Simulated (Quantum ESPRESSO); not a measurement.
## Run report: MgO2, band-structure run (part 1 of 2)

- system: MgO2 (12 atoms in the cell)
- method: Kohn-Sham DFT of a periodic cell, PBE, SSSP 1.3 efficiency PBE, no spin polarisation (Quantum ESPRESSO 7.5)

The structure derives from a Materials Project entry.

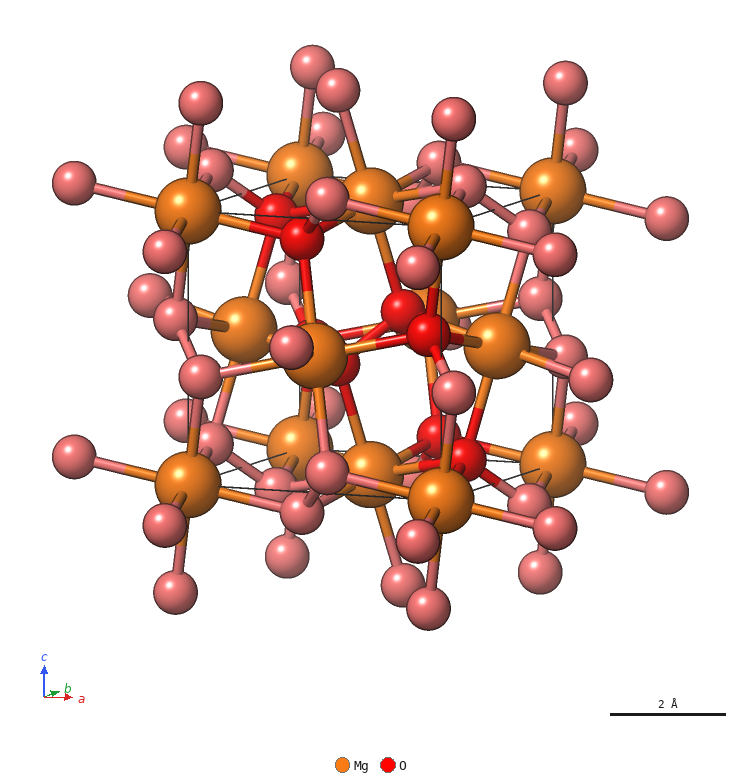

The input geometry (ball-and-stick view of the cell of the calculation, seen slightly off an axis; neighbours outside the cell are drawn fainter). Near neighbours in the crystal (not all of them lie inside the picture): Mg has 6 O at 2.07 Å; O has 3 Mg at 2.07 Å and 1 O at 1.50 Å.

## Input
```
&CONTROL
  calculation = 'scf'
  prefix = 'pwscf'
  outdir = './tmp'
  pseudo_dir = './pseudo'
  tprnfor = .true.
  tstress = .true.
  disk_io = 'low'
/
&SYSTEM
  ibrav = 0
  nat = 12
  ntyp = 2
  ecutwfc = 55
  ecutrho = 440
  nbnd = 38
  occupations = 'smearing'
  smearing = 'fd'
  degauss = 0.00367493
/
&ELECTRONS
  conv_thr = 2.4d-09
  electron_maxstep = 120
  mixing_beta = 0.5
/
ATOMIC_SPECIES
Mg    24.3050 Mg.pbe-n-kjpaw_psl.0.3.0.UPF
O     15.9990 O.pbe-n-kjpaw_psl.0.1.UPF
CELL_PARAMETERS bohr
   9.1247551303    0.0000000000    0.0000000000
   0.0000000000    9.1247551303    0.0000000000
   0.0000000000    0.0000000000    9.1247551303
ATOMIC_POSITIONS bohr
Mg     0.0000000000    0.0000000000    0.0000000000
Mg     4.5623775651    0.0000000000    4.5623775651
Mg     4.5623775651    4.5623775651    0.0000000000
Mg     0.0000000000    4.5623775651    4.5623775651
O      5.3783536828    8.3087790126    0.8159761177
O      8.3087790126    0.8159761177    5.3783536828
O      0.8159761177    5.3783536828    8.3087790126
O      3.7464014475    3.7464014475    3.7464014475
O      5.3783536828    5.3783536828    5.3783536828
O      8.3087790126    3.7464014475    0.8159761177
O      0.8159761177    8.3087790126    3.7464014475
O      3.7464014475    0.8159761177    8.3087790126
K_POINTS automatic
6 6 6 0 0 0
```

## File bands.in
```
&CONTROL
  calculation = 'bands'
  prefix = 'pwscf'
  outdir = './tmp'
  pseudo_dir = './pseudo'
  disk_io = 'low'
  verbosity = 'high'
/
&SYSTEM
  ibrav = 0
  nat = 12
  ntyp = 2
  ecutwfc = 55
  ecutrho = 440
  nbnd = 38
  occupations = 'smearing'
  smearing = 'fd'
  degauss = 0.00367493
/
&ELECTRONS
  conv_thr = 1d-08
  electron_maxstep = 120
  mixing_beta = 0.5
  diago_full_acc = .true.
/
ATOMIC_SPECIES
Mg    24.3050 Mg.pbe-n-kjpaw_psl.0.3.0.UPF
O     15.9990 O.pbe-n-kjpaw_psl.0.1.UPF
CELL_PARAMETERS bohr
   9.1247551303    0.0000000000    0.0000000000
   0.0000000000    9.1247551303    0.0000000000
   0.0000000000    0.0000000000    9.1247551303
ATOMIC_POSITIONS bohr
Mg     0.0000000000    0.0000000000    0.0000000000
Mg     4.5623775651    0.0000000000    4.5623775651
Mg     4.5623775651    4.5623775651    0.0000000000
Mg     0.0000000000    4.5623775651    4.5623775651
O      5.3783536828    8.3087790126    0.8159761177
O      8.3087790126    0.8159761177    5.3783536828
O      0.8159761177    5.3783536828    8.3087790126
O      3.7464014475    3.7464014475    3.7464014475
O      5.3783536828    5.3783536828    5.3783536828
O      8.3087790126    3.7464014475    0.8159761177
O      0.8159761177    8.3087790126    3.7464014475
O      3.7464014475    0.8159761177    8.3087790126
K_POINTS crystal
60
 0.0000000000  0.0000000000  0.0000000000 1
 0.0000000000  0.0714285714  0.0000000000 1
 0.0000000000  0.1428571429  0.0000000000 1
 0.0000000000  0.2142857143  0.0000000000 1
 0.0000000000  0.2857142857  0.0000000000 1
 0.0000000000  0.3571428571  0.0000000000 1
 0.0000000000  0.4285714286  0.0000000000 1
 0.0000000000  0.5000000000  0.0000000000 1
 0.0714285714  0.5000000000  0.0000000000 1
 0.1428571429  0.5000000000  0.0000000000 1
 0.2142857143  0.5000000000  0.0000000000 1
 0.2857142857  0.5000000000  0.0000000000 1
 0.3571428571  0.5000000000  0.0000000000 1
 0.4285714286  0.5000000000  0.0000000000 1
 0.5000000000  0.5000000000  0.0000000000 1
 0.4545454545  0.4545454545  0.0000000000 1
 0.4090909091  0.4090909091  0.0000000000 1
 0.3636363636  0.3636363636  0.0000000000 1
 0.3181818182  0.3181818182  0.0000000000 1
 0.2727272727  0.2727272727  0.0000000000 1
 0.2272727273  0.2272727273  0.0000000000 1
 0.1818181818  0.1818181818  0.0000000000 1
 0.1363636364  0.1363636364  0.0000000000 1
 0.0909090909  0.0909090909  0.0000000000 1
 0.0454545455  0.0454545455  0.0000000000 1
 0.0000000000  0.0000000000  0.0000000000 1
 0.0357142857  0.0357142857  0.0357142857 1
 0.0714285714  0.0714285714  0.0714285714 1
 0.1071428571  0.1071428571  0.1071428571 1
 0.1428571429  0.1428571429  0.1428571429 1
 0.1785714286  0.1785714286  0.1785714286 1
 0.2142857143  0.2142857143  0.2142857143 1
 0.2500000000  0.2500000000  0.2500000000 1
 0.2857142857  0.2857142857  0.2857142857 1
 0.3214285714  0.3214285714  0.3214285714 1
 0.3571428571  0.3571428571  0.3571428571 1
 0.3928571429  0.3928571429  0.3928571429 1
 0.4285714286  0.4285714286  0.4285714286 1
 0.4642857143  0.4642857143  0.4642857143 1
 0.5000000000  0.5000000000  0.5000000000 1
 0.4545454545  0.5000000000  0.4545454545 1
 0.4090909091  0.5000000000  0.4090909091 1
 0.3636363636  0.5000000000  0.3636363636 1
 0.3181818182  0.5000000000  0.3181818182 1
 0.2727272727  0.5000000000  0.2727272727 1
 0.2272727273  0.5000000000  0.2272727273 1
 0.1818181818  0.5000000000  0.1818181818 1
 0.1363636364  0.5000000000  0.1363636364 1
 0.0909090909  0.5000000000  0.0909090909 1
 0.0454545455  0.5000000000  0.0454545455 1
 0.0000000000  0.5000000000  0.0000000000 1
 0.5000000000  0.5000000000  0.0000000000 1
 0.5000000000  0.5000000000  0.0625000000 1
 0.5000000000  0.5000000000  0.1250000000 1
 0.5000000000  0.5000000000  0.1875000000 1
 0.5000000000  0.5000000000  0.2500000000 1
 0.5000000000  0.5000000000  0.3125000000 1
 0.5000000000  0.5000000000  0.3750000000 1
 0.5000000000  0.5000000000  0.4375000000 1
 0.5000000000  0.5000000000  0.5000000000 1
```

Launched with:
```bash
OMP_NUM_THREADS=1 mpirun -n 2 pw.x -nk 2 -in pw.in > pw.out
OMP_NUM_THREADS=1 mpirun -n 2 pw.x -nk 2 -in bands.in > bands.out
```

## What the program printed
```
This program is part of the open-source Quantum ESPRESSO suite
     for quantum simulation of materials; please cite
         "P. Giannozzi et al., J. Phys.:Condens. Matter 21 395502 (2009);
         "P. Giannozzi et al., J. Phys.:Condens. Matter 29 465901 (2017);
         "P. Giannozzi et al., J. Chem. Phys. 152 154105 (2020);
          URL
     in publications or presentations arising from this work. More details at

     file Mg.pbe-n-kjpaw_psl.0.3.0.UPF: wavefunction(s)  3S renormalized
     file O.pbe-n-kjpaw_psl.0.1.UPF: wavefunction(s)  2P renormalized
     Message from routine setup:
     using ibrav=0 with symmetry is DISCOURAGED, use correct ibrav instead

     K-points division:     npool     =       2
     Subspace diagonalization in iterative solution of the eigenvalue problem:
     a serial algorithm will be used

     G-vector sticks info
     --------------------
     sticks:   dense  smooth     PW     G-vecs:    dense   smooth      PW
     Sum        2917    1457    421               118265    41851    6619

     Using Slab Decomposition

     bravais-lattice index     =            0
     lattice parameter (alat)  =       9.1248  a.u.
     unit-cell volume          =     759.7377 (a.u.)^3
     number of atoms/cell      =           12
     number of atomic types    =            2
     number of electrons       =        56.00
     number of Kohn-Sham states=           38
     kinetic-energy cutoff     =      55.0000  Ry
     charge density cutoff     =     440.0000  Ry
     scf convergence threshold =      2.4E-09
     mixing beta               =       0.5000
     number of iterations used =            8  plain     mixing
     Exchange-correlation= SLA  PW   PBX  PBC
                           (   1   4   3   4   0   0   0)

     celldm(1)=   9.124755  celldm(2)=   0.000000  celldm(3)=   0.000000
     celldm(4)=   0.000000  celldm(5)=   0.000000  celldm(6)=   0.000000

     crystal axes: (cart. coord. in units of alat)
               a(1) = (   1.000000   0.000000   0.000000 )
               a(2) = (   0.000000   1.000000   0.000000 )
               a(3) = (   0.000000   0.000000   1.000000 )

     reciprocal axes: (cart. coord. in units 2 pi/alat)
               b(1) = (  1.000000  0.000000  0.000000 )
               b(2) = (  0.000000  1.000000  0.000000 )
               b(3) = (  0.000000  0.000000  1.000000 )

     PseudoPot. # 1 for Mg read from file:
     Mg.pbe-n-kjpaw_psl.0.3.0.UPF
     Pseudo is Projector augmented-wave + core cor, Zval =  2.0
     Generated using "atomic" code by A. Dal Corso  v.5.0.99 svn rev. 10869
     Shape of augmentation charge: PSQ
     Using radial grid of 1129 points,  4 beta functions with:
                l(1) =   0
                l(2) =   0
                l(3) =   1
                l(4) =   1
     Q(r) pseudized with 0 coefficients

     PseudoPot. # 2 for O  read from file:
     O.pbe-n-kjpaw_psl.0.1.UPF
     Pseudo is Projector augmented-wave + core cor, Zval =  6.0
     Generated using "atomic" code by A. Dal Corso  v.5.0.99 svn rev. 10869
     Shape of augmentation charge: BESSEL
     Using radial grid of 1095 points,  4 beta functions with:
                l(1) =   0
                l(2) =   0
                l(3) =   1
                l(4) =   1
     Q(r) pseudized with 0 coefficients

     atomic species   valence    mass     pseudopotential
     Mg                2.00    24.30500     Mg( 1.00)
     O                 6.00    15.99900     O ( 1.00)

     24 Sym. Ops., with inversion, found (18 have fractional translation)

   Cartesian axes

     site n.     atom                  positions (alat units)
         1        Mg     tau(   1) = (   0.0000000   0.0000000   0.0000000  )
         2        Mg     tau(   2) = (   0.5000000   0.0000000   0.5000000  )
         3        Mg     tau(   3) = (   0.5000000   0.5000000   0.0000000  )
         4        Mg     tau(   4) = (   0.0000000   0.5000000   0.5000000  )
         5        O      tau(   5) = (   0.5894244   0.9105756   0.0894244  )
         6        O      tau(   6) = (   0.9105756   0.0894244   0.5894244  )
         7        O      tau(   7) = (   0.0894244   0.5894244   0.9105756  )
         8        O      tau(   8) = (   0.4105756   0.4105756   0.4105756  )
         9        O      tau(   9) = (   0.5894244   0.5894244   0.5894244  )
        10        O      tau(  10) = (   0.9105756   0.4105756   0.0894244  )
        11        O      tau(  11) = (   0.0894244   0.9105756   0.4105756  )
        12        O      tau(  12) = (   0.4105756   0.0894244   0.9105756  )

     number of k points=    24  Fermi-Dirac smearing, width (Ry)=  0.0037
                       cart. coord. in units 2pi/alat
        k(    1) = (   0.0000000   0.0000000   0.0000000), wk =   0.0092593
        k(    2) = (   0.0000000   0.0000000   0.1666667), wk =   0.0555556
        k(    3) = (   0.0000000   0.0000000   0.3333333), wk =   0.0555556
        k(    4) = (   0.0000000   0.0000000  -0.5000000), wk =   0.0277778
        k(    5) = (   0.0000000   0.1666667   0.1666667), wk =   0.1111111
        k(    6) = (   0.0000000   0.1666667   0.3333333), wk =   0.1111111
        k(    7) = (   0.0000000   0.1666667  -0.5000000), wk =   0.0555556
        k(    8) = (   0.0000000   0.3333333   0.3333333), wk =   0.1111111
        k(    9) = (   0.0000000   0.3333333  -0.5000000), wk =   0.0555556
        k(   10) = (   0.0000000  -0.5000000  -0.5000000), wk =   0.0277778
        k(   11) = (   0.1666667   0.1666667   0.1666667), wk =   0.0740741
        k(   12) = (   0.1666667   0.1666667   0.3333333), wk =   0.2222222
        k(   13) = (   0.1666667   0.1666667  -0.5000000), wk =   0.1111111
        k(   14) = (   0.1666667   0.3333333   0.3333333), wk =   0.2222222
        k(   15) = (   0.1666667   0.3333333  -0.5000000), wk =   0.1111111
        k(   16) = (   0.1666667  -0.5000000  -0.5000000), wk =   0.0555556
        k(   17) = (   0.3333333   0.3333333   0.3333333), wk =   0.0740741
        k(   18) = (   0.3333333   0.3333333  -0.5000000), wk =   0.1111111
        k(   19) = (   0.3333333  -0.5000000  -0.5000000), wk =   0.0555556
        k(   20) = (  -0.5000000  -0.5000000  -0.5000000), wk =   0.0092593
        k(   21) = (   0.0000000   0.3333333   0.1666667), wk =   0.1111111
        k(   22) = (   0.0000000  -0.5000000   0.1666667), wk =   0.0555556
        k(   23) = (   0.0000000  -0.5000000   0.3333333), wk =   0.0555556
        k(   24) = (  -0.1666667  -0.5000000   0.3333333), wk =   0.1111111

     Dense  grid:   118265 G-vectors     FFT dimensions: (  64,  64,  64)

     Smooth grid:    41851 G-vectors     FFT dimensions: (  48,  48,  48)

     Initial potential from superposition of free atoms

     starting charge      55.9963, renormalised to      56.0000
     Starting wfcs are   48 randomized atomic wfcs
     Checking if some PAW data can be deallocated...

     Self-consistent Calculation

     iteration #  1     ecut=    55.00 Ry     beta= 0.50
     Davidson diagonalization with overlap
     ethr =  1.00E-02,  avg # of iterations =  2.9

     total energy              =    -467.89004157 Ry
     estimated scf accuracy    <       1.19244624 Ry

     iteration #  2     ecut=    55.00 Ry     beta= 0.50
     Davidson diagonalization with overlap
     ethr =  2.13E-03,  avg # of iterations =  2.0

     total energy              =    -468.12802838 Ry
     estimated scf accuracy    <       0.10695259 Ry

     iteration #  3     ecut=    55.00 Ry     beta= 0.50
     Davidson diagonalization with overlap
     ethr =  1.91E-04,  avg # of iterations =  6.1

     total energy              =    -468.13541632 Ry
     estimated scf accuracy    <       0.01792989 Ry

     iteration #  4     ecut=    55.00 Ry     beta= 0.50
     Davidson diagonalization with overlap
     ethr =  3.20E-05,  avg # of iterations =  5.2

     total energy              =    -468.13696101 Ry
     estimated scf accuracy    <       0.00087812 Ry

     iteration #  5     ecut=    55.00 Ry     beta= 0.50
     Davidson diagonalization with overlap
     c_bands:  1 eigenvalues not converged
     ethr =  1.57E-06,  avg # of iterations = 10.9

     total energy              =    -468.13866709 Ry
     estimated scf accuracy    <       0.00004351 Ry

     iteration #  6     ecut=    55.00 Ry     beta= 0.50
     Davidson diagonalization with overlap
     ethr =  7.77E-08,  avg # of iterations =  5.1

     total energy              =    -468.13870623 Ry
     estimated scf accuracy    <       0.00000876 Ry

     iteration #  7     ecut=    55.00 Ry     beta= 0.50
     Davidson diagonalization with overlap
     ethr =  1.57E-08,  avg # of iterations =  2.6

     total energy              =    -468.13870817 Ry
     estimated scf accuracy    <       0.00000014 Ry

     iteration #  8     ecut=    55.00 Ry     beta= 0.50
     Davidson diagonalization with overlap
     ethr =  2.56E-10,  avg # of iterations =  7.2

     total energy              =    -468.13870853 Ry
     estimated scf accuracy    <       0.00000020 Ry

     iteration #  9     ecut=    55.00 Ry     beta= 0.50
     Davidson diagonalization with overlap
     ethr =  2.56E-10,  avg # of iterations =  2.0

     End of self-consistent calculation

          k = 0.0000 0.0000 0.0000 (  5185 PWs)   bands (ev):
```

Timing: the PBE band structure behind this (12 atoms in its input) took 6.1 min of wall time on 2 MPI ranks of Arm Neoverse V1. The host was shared with other jobs.
